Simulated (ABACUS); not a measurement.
**SnSe2: band-structure run (part 1 of 2)**

System: SnSe2 (3 atoms in the cell).
Method: Kohn-Sham DFT of a periodic cell, PBE, GBRV ultrasoft 1.5 PBE, no spin polarisation (ABACUS 3.10.1).

The structure derives from an entry of the Crystallography Open Database. It belongs to a series of runs on one base structure; here: bands on the converged density.

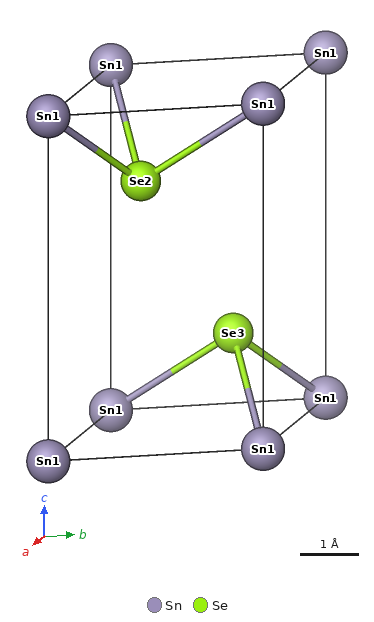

Fig. 1: The structure as given in the input (ball-and-stick view of the cell of the calculation, seen slightly off an axis; atoms are numbered from 1 in the order of the input).

Input file
```
INPUT_PARAMETERS
suffix              SnSe2
calculation         nscf
basis_type          pw
pseudo_dir          ./
symmetry            -1
dft_functional      pbe
ecutwfc             40.0
pseudo_rcut         10
nspin               1
nbands              23
ks_solver           dav
smearing_method     fd
smearing_sigma      0.00367493
scf_thr             1e-08
scf_nmax            100
mixing_type         broyden
mixing_beta         0.7
ecutrho             320.0
init_chg            file
pw_diag_thr         1e-07
out_band            1
kpar                4
```

File STRU
```
ATOMIC_SPECIES
Sn 118.7100 sn_pbe_v1.4.uspp.F.UPF
Se 78.9710 se_pbe_v1.uspp.F.UPF

LATTICE_CONSTANT
1.8897261246

LATTICE_VECTORS
3.8110000000 0.0000000000 0.0000000000
-1.9055000000 3.3004228138 0.0000000000
0.0000000000 0.0000000000 6.1360000000

ATOMIC_POSITIONS
Direct

Sn
0.0
1
0.0000000000 0.0000000000 0.0000000000 1 1 1

Se
0.0
2
0.6666666667 0.3333333333 0.7510000000 1 1 1
0.3333333333 0.6666666667 0.2490000000 1 1 1
```

File KPT
```
K_POINTS
12
Line
0.00000000 0.00000000 0.00000000 10 // G
0.50000000 0.00000000 0.00000000 10 // M
0.33333333 0.33333333 0.00000000 10 // K
0.00000000 0.00000000 0.00000000 10 // G
0.00000000 0.00000000 0.50000000 10 // A
0.50000000 0.00000000 0.50000000 10 // L
0.33333333 0.33333333 0.50000000 10 // H
0.00000000 0.00000000 0.50000000 1 // A
0.50000000 0.00000000 0.50000000 10 // L
0.50000000 0.00000000 0.00000000 1 // M
0.33333333 0.33333333 0.00000000 10 // K
0.33333333 0.33333333 0.50000000 1 // H
```

Command:
```bash
OMP_NUM_THREADS=1 mpirun -np 4 abacus > log
```

The program's output
```
ABACUS v3.10.1

               Atomic-orbital Based Ab-initio Computation at UStc

 ------------------------------------------------------------------------------------

 READING GENERAL INFORMATION
                           global_out_dir = OUT.SnSe2/
                           global_in_card = INPUT
                               pseudo_dir = ./
                              orbital_dir =
                                    DSIZE = 4
                                    GSIZE = 1

 READING UNITCELL INFORMATION
                                    ntype = 2
                  lattice constant (Bohr) = 1.88973
              lattice constant (Angstrom) = 1

 READING ATOM TYPE 1
                               atom label = Sn
                      L=0, number of zeta = 1
                      L=1, number of zeta = 1
                      L=2, number of zeta = 1
             number of atom for this type = 1

 READING ATOM TYPE 2
                               atom label = Se
                      L=0, number of zeta = 1
                      L=1, number of zeta = 1
                      L=2, number of zeta = 1
             number of atom for this type = 2

                        TOTAL ATOM NUMBER = 3
DIRECT COORDINATES
    atom                   x                   y                   z     mag                  vx                  vy                  vz
taud_Sn1            0.0000000000        0.0000000000        0.0000000000  0.0000        0.0000000000        0.0000000000        0.0000000000
taud_Se1            0.6666666667        0.3333333333        0.7510000000  0.0000        0.0000000000        0.0000000000        0.0000000000
taud_Se2            0.3333333333        0.6666666667        0.2490000000  0.0000        0.0000000000        0.0000000000        0.0000000000

                          Volume (Bohr^3) = 520.823
                             Volume (A^3) = 77.178

 Lattice vectors: (Cartesian coordinate: in unit of a_0)
               +3.811                  +0                  +0
              -1.9055            +3.30042                  +0
                   +0                  +0              +6.136
 Reciprocal vectors: (Cartesian coordinate: in unit of 2 pi/a_0)
            +0.262398           +0.151496                  -0
                   -0           +0.302991                  -0
                   +0                  -0           +0.162973
 The esolver type has been set to : ksdft_pw

                PAO radial cut off (Bohr) = 10

 Read in pseudopotential file is sn_pbe_v1.4.uspp.F.UPF
                     pseudopotential type = US
          exchange-correlation functional = PBE
                 nonlocal core correction = 1
                        valence electrons = 14
                                     lmax = 2
                           number of zeta = 3
                     number of projectors = 6
                           L of projector = 0
                           L of projector = 0
                           L of projector = 1
                           L of projector = 1
                           L of projector = 2
                           L of projector = 2
                PAO radial cut off (Bohr) = 10

 Read in pseudopotential file is se_pbe_v1.uspp.F.UPF
                     pseudopotential type = US
          exchange-correlation functional = PBE
                 nonlocal core correction = 1
                        valence electrons = 6
                                     lmax = 2
                           number of zeta = 2
                     number of projectors = 6
                           L of projector = 0
                           L of projector = 0
                           L of projector = 1
                           L of projector = 1
                           L of projector = 2
                           L of projector = 2
     initial pseudo atomic orbital number = 17

 SETUP THE ELECTRONS NUMBER
            electron number of element Sn = 14
      total electron number of element Sn = 14
            electron number of element Se = 6
      total electron number of element Se = 12
            AUTOSET number of electrons:  = 26
                           occupied bands = 13
                                   NBANDS = 23
                                   NLOCAL = 27

%%%%%%%%%%%%%%%%%%%%%%%%%%%%%%%%%%%%%%%%%%%%%%%%%%%%%%%%%%%%%%%%%%%%%%%%%%%%%%%%%%%%%%%%%%%%%%%%%%%%%%%%%%
 Warning: the number of valence electrons in pseudopotential > 4 for Sn: [Kr] 4d10 5s2 5p2
 Pseudopotentials with additional electrons can yield (more) accurate outcomes, but may be less efficient.
 If you're confident that your chosen pseudopotential is appropriate, you can safely ignore this warning.
%%%%%%%%%%%%%%%%%%%%%%%%%%%%%%%%%%%%%%%%%%%%%%%%%%%%%%%%%%%%%%%%%%%%%%%%%%%%%%%%%%%%%%%%%%%%%%%%%%%%%%%%%%

 SETUP THE PLANE WAVE BASIS
 energy cutoff for charge/potential (unit:Ry) = 160
            fft grid for charge/potential = [ 30, 30, 48 ]
                        fft grid division = [ 1, 1, 1 ]
        big fft grid for charge/potential = [ 45, 45, 72 ]
                                     nbxx = 145800
                                     nrxx = 43200

 SETUP PLANE WAVES FOR CHARGE/POTENTIAL
                    number of plane waves = 17837
                         number of sticks = 583

 PARALLEL PW FOR CHARGE/POTENTIAL
     PROC   COLUMNS(POT)             PW
        1            583          17837
 --------------- sum -------------------
        1            583          17837
                            number of |g| = 913
                                  max |g| = 14.4606
                                  min |g| = 0

 energy cutoff for dense charge/potential (unit:Ry) = 320
      fft grid for dense charge/potential = [ 45, 45, 72 ]
                                     nrxx = 145800

 SETUP PLANE WAVES FOR dense CHARGE/POTENTIAL
                    number of plane waves = 50437
                         number of sticks = 1147

 PARALLEL PW FOR dense CHARGE/POTENTIAL
     PROC   COLUMNS(POT)             PW
        1           1147          50437
 --------------- sum -------------------
        1           1147          50437
                            number of |g| = 2310
                                  max |g| = 28.9418
                                  min |g| = 0

----------- Double Check Mixing Parameters Begin ------------
mixing_type: broyden
mixing_beta: 0.7
mixing_gg0: 1
mixing_gg0_min: 0.1
mixing_ndim: 8
----------- Double Check Mixing Parameters End ------------

 SETUP K-POINTS
                                    nspin = 1
                                   nkstot = 93
K-POINTS DIRECT COORDINATES
 KPOINTS    DIRECT_X    DIRECT_Y    DIRECT_Z  WEIGHT
       1  0.00000000  0.00000000  0.00000000  1.0000
       2  0.05000000  0.00000000  0.00000000  1.0000
       3  0.10000000  0.00000000  0.00000000  1.0000
       4  0.15000000  0.00000000  0.00000000  1.0000
       5  0.20000000  0.00000000  0.00000000  1.0000
       6  0.25000000  0.00000000  0.00000000  1.0000
       7  0.30000000  0.00000000  0.00000000  1.0000
       8  0.35000000  0.00000000  0.00000000  1.0000
       9  0.40000000  0.00000000  0.00000000  1.0000
      10  0.45000000  0.00000000  0.00000000  1.0000
      11  0.50000000  0.00000000  0.00000000  1.0000
      12  0.48333333  0.03333333  0.00000000  1.0000
      13  0.46666667  0.06666667  0.00000000  1.0000
      14  0.45000000  0.10000000  0.00000000  1.0000
      15  0.43333333  0.13333333  0.00000000  1.0000
      16  0.41666666  0.16666666  0.00000000  1.0000
      17  0.40000000  0.20000000  0.00000000  1.0000
      18  0.38333333  0.23333333  0.00000000  1.0000
      19  0.36666666  0.26666666  0.00000000  1.0000
      20  0.35000000  0.30000000  0.00000000  1.0000
      21  0.33333333  0.33333333  0.00000000  1.0000
      22  0.30000000  0.30000000  0.00000000  1.0000
      23  0.26666666  0.26666666  0.00000000  1.0000
      24  0.23333333  0.23333333  0.00000000  1.0000
      25  0.20000000  0.20000000  0.00000000  1.0000
      26  0.16666666  0.16666666  0.00000000  1.0000
      27  0.13333333  0.13333333  0.00000000  1.0000
      28  0.10000000  0.10000000  0.00000000  1.0000
      29  0.06666667  0.06666667  0.00000000  1.0000
      30  0.03333333  0.03333333  0.00000000  1.0000
[... 63 further k points ...]

           k-point number in this process = 24
       minimum distributed K point number = 23

[... K-POINTS CARTESIAN COORDINATES: 24 rows ...]

[... K-POINTS DIRECT COORDINATES: 24 rows ...]

 SETUP PLANE WAVES FOR WAVE FUNCTIONS
     energy cutoff for wavefunc (unit:Ry) = 40
              fft grid for wave functions = [ 30, 30, 48 ]
                    number of plane waves = 2863
                         number of sticks = 163

 PARALLEL PW FOR WAVE FUNCTIONS
     PROC   COLUMNS(POT)             PW
        1            163           2863
 --------------- sum -------------------
        1            163           2863

 SETUP NONLOCAL PSEUDOPOTENTIALS IN PLANE WAVE BASIS
 Sn non-local projectors:
 projector 1 L=0
 projector 2 L=0
 projector 3 L=1
 projector 4 L=1
 projector 5 L=2
 projector 6 L=2
 Se non-local projectors:
 projector 1 L=0
 projector 2 L=0
 projector 3 L=1
 projector 4 L=1
 projector 5 L=2
 projector 6 L=2
      TOTAL NUMBER OF NONLOCAL PROJECTORS = 54

 Init Non-Local PseudoPotential table :
 Init Non-Local-Pseudopotential done.

                                     npwx = 2244

 Make real space PAO into reciprocal space.
       max mesh points in Pseudopotential = 769
     dq(describe PAO in reciprocal space) = 0.01
                                    max q = 763

 number of pseudo atomic orbitals for Sn is 3
WARNING: norm of atomic wavefunction # 3 of atomic type Sn is 0.999978, renormalized

 number of pseudo atomic orbitals for Se is 2
WARNING: norm of atomic wavefunction # 2 of atomic type Se is 0.999991, renormalized

 -------------------------------------------
 NONSELF-CONSISTENT
```
